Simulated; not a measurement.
# Mg: a listed cell, distorted in several ways

Method: DFT PBE, scalar-relativistic, plane waves, PAW.

### 1 Starting point

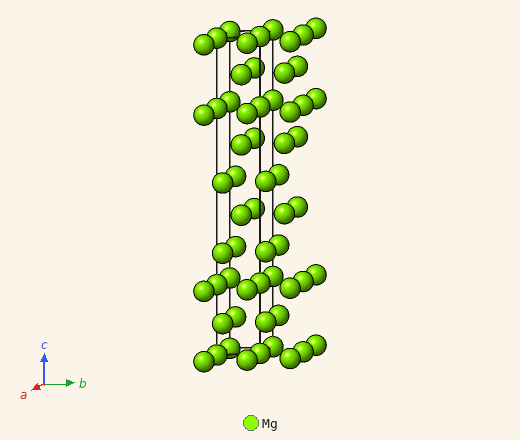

Start, viewed slightly off an axis; magnesium green. 2×2×1 cells are drawn. Atoms on the faces are drawn again on the opposite ones. The cell drawn here is the conventional one, which holds 3 of the cells typed in the input.

As a file:

```cif
data_structure
_symmetry_space_group_name_H-M 'R-3m:H'
_symmetry_Int_Tables_number 166
_cell_length_a 3.1854
_cell_length_b 3.1854
_cell_length_c 23.0996
_cell_angle_alpha 90.000
_cell_angle_beta 90.000
_cell_angle_gamma 120.000
_cell_volume 202.98
loop_
_atom_site_label
_atom_site_type_symbol
_atom_site_symmetry_multiplicity
_atom_site_Wyckoff_symbol
_atom_site_fract_x
_atom_site_fract_y
_atom_site_fract_z
_atom_site_occupancy
Mg1 Mg 3 a 0.00000 0.00000 0.00000 1
Mg2 Mg 6 c 0.33333 0.66667 0.88860 1
```

The structure comes from the Materials Project (structure only).

### 2 Substitution of an element: Mg → Sr, probe on a coarse mesh

What differs from the listed cell: Sr takes all sites of Mg, and lengths are scaled by 1.230 as a first guess of the size; strain xx, yy, zz, yz, xz, xy = +3.2, +3.2, -2.8, +0.0, +0.0, +0.0 %; atoms moved by 0.03 Å root mean square, at most 0.04 Å.

Contents of input.yaml:

```yaml
crystal:
  lattice:
    - [2.0213919132, 1.1670511653, 9.2042623208]
    - [-2.0213919132, 1.1670511653, 9.2042623208]
    - [0.0, -2.3341023304, 9.2042623208]
  atoms:
    - { symbol: Sr, position: [0.0, 0.0, 0.0] }
    - { symbol: Sr, position: [0.2203449869, 0.2203449869, 0.2203449869] }
    - { symbol: Sr, position: [0.7796550131, 0.7796550131, 0.7796550131] }
basis:
  ecutwfc: 420
kpoints:
  mp_grid: { grid: [6, 6, 6] }
hamiltonian:
  xc: pbe
scf:
  occupations: { method: gaussian, width: 0.1 }
output:
  forces: true
  stress: true
  eigenvalues: true
```

Launch:

```
$ dft run input.yaml --threads 1 --pin off --max-ram 1331MiB --backend cpu --events-out ev --progress --plain --runs-dir out
```

Q: Estimate wall time and peak memory on 1 thread of an Arm CPU, shared host.

About 7.5 s, with a peak of 0.38 GiB.
